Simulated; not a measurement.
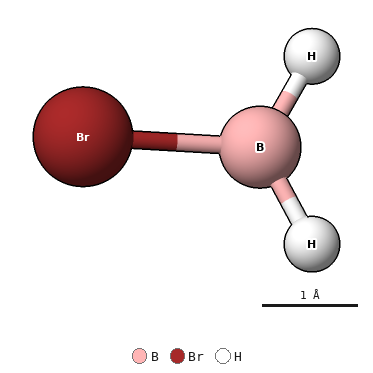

The structure as given in the input (ball-and-stick view, seen at an oblique angle).

# Single-point calculation, with input and output: BH$_{2}$Br

System: BH$_{2}$Br.
Method: RKS B3LYP-D4/def2-TZVPP.

The geometry comes from this level: PBE0-D4/def2-TZVP.

Log
```
Functional definition: B3LYP
  name "B3LYP"
  cite "Stephens, Devlin, Chabalowski & Frisch, J. Phys. Chem. 98, 11623 (1994) doi:10.1021/j100096a001"
  cite "Becke, Phys. Rev. A 38, 3098 (1988) doi:10.1103/PhysRevA.38.3098"
  cite "Lee, Yang & Parr, Phys. Rev. B 37, 785 (1988) doi:10.1103/PhysRevB.37.785"
  cite "Vosko, Wilk & Nusair, Can. J. Phys. 58, 1200 (1980) doi:10.1139/p80-159"
  parameter a0 = 0.2
  parameter ax = 0.72
  parameter ac = 0.81
  exchange = (1 - a0 - ax)*slater_x + ax*b88_x + a0*exact_x
  correlation = (1 - ac)*vwn_rpa_c + ac*lyp_c
700 factors; their error is unknown
mean field evaluation 1: about -70754.9337 eV, gradient 2.2e1 eV
mean field evaluation 2: about -70754.4778 eV, gradient 2.5e1 eV
mean field evaluation 4: about -70756.3443 eV, gradient 8.3e-1 eV
mean field evaluation 8: about -70756.6850 eV, gradient 5.3e-2 eV
mean field -70756.68505656 eV, -2600.2602152251 hartree, gradient 1.4e-5 eV, S^2 0.000000; 0 other end points of the search recorded, 0 dependent functions left out
reference -70756.68526037 eV, -2600.2602227147 hartree; 21, 21 occupied and 86, 86 virtual orbitals, 700 factors
Total energy: -70756.75924791 eV, -2600.2629417065 hartree
```

This output came from the following input.

Input file
```yaml
crystal:
  periodic: [false, false, false]
  atoms:
    - {symbol: B, position_ang: [-0.588563, -0.970320, 0.072939]}
    - {symbol: Br, position_ang: [-1.323784, -0.009514, 1.526295]}
    - {symbol: H, position_ang: [-1.108401, -0.854080, -0.989527]}
    - {symbol: H, position_ang: [0.363103, -1.650998, 0.281713]}
basis:
  gaussian: {orbitals: def2-TZVPP}
hamiltonian: {xc: {name: B3LYP}, dispersion: d4}
```

Command:
```bash
dft run in.yaml --threads 4 --pin off --events-out ev --progress --plain --max-ram 9574MiB
```

Key numbers

```tsv
quantity	value
outcome	converged
total energy	−70756.7592 eV
mean-field energy	−70756.6853 eV
dispersion energy	−0.0740 eV
SCF solution under orbital rotations	stable
hardware	4 threads of Arm Neoverse V2, 23 GiB of memory available, shared host
peak memory	0.44 GiB
```

The B3LYP-D4/def2-TZVPP run behind this (4 atoms in its input) needed 0.5 s of wall time on 4 threads of Arm Neoverse V2. The machine was shared with other jobs. The program was a development build.
